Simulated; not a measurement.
# Phonons of WS₂

Tungstenite (WS₂), hexagonal, space group P6₃/mmc (No. 194), a = 3.146 Å and c = 12.698 Å. The plot shows phonons computed with PBEsol by density-functional perturbation theory on 4 × 4 × 1 wavevectors (a plane-wave cutoff of 420 eV and 12 × 12 × 2 k-points), at the computed lattice constants.

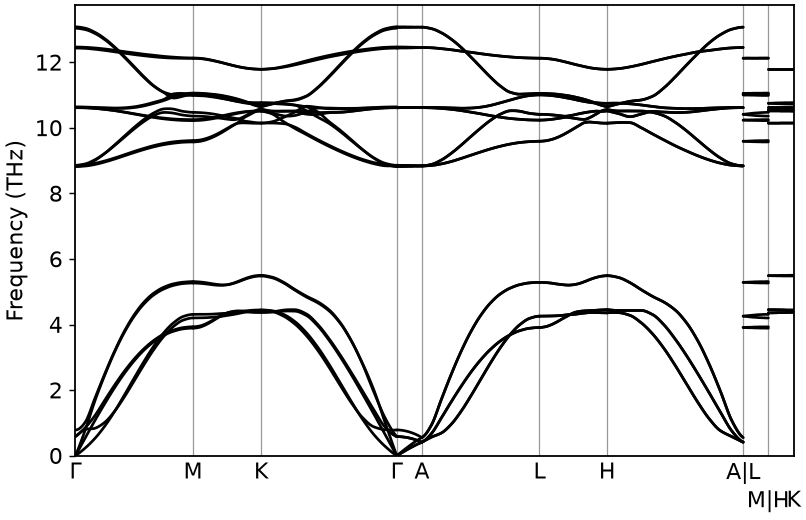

## Read from the plot

1. What is the widest gap in the spectrum on these lines?
2. How many atoms does the primitive cell hold, judging by the number of branches?
3. What is the highest frequency on the path, in THz and in meV?

## Answers

1. It runs from 5.50 to 8.82 THz, with six branches below it.
2. Six: there are 18 branches, three for each atom.
3. 13.08 THz, which is 54.1 meV.

Its layers are held together partly by dispersion forces, which PBEsol leaves out, so spacings and soft modes between them are uncertain. Along one cell axis the force constants reach over a single cell, so the dispersion in that direction is only rough.

Cost of the run (DFPT phonons, PBEsol, WS2, 6 atoms, k-mesh 12×12×2, cutoff 420 eV, q-mesh 4×4×1): 9.4 min of wall time on 2 threads of Intel Xeon Platinum 8259CL at 2.50GHz (Skylake/Cascade Lake), shared host.
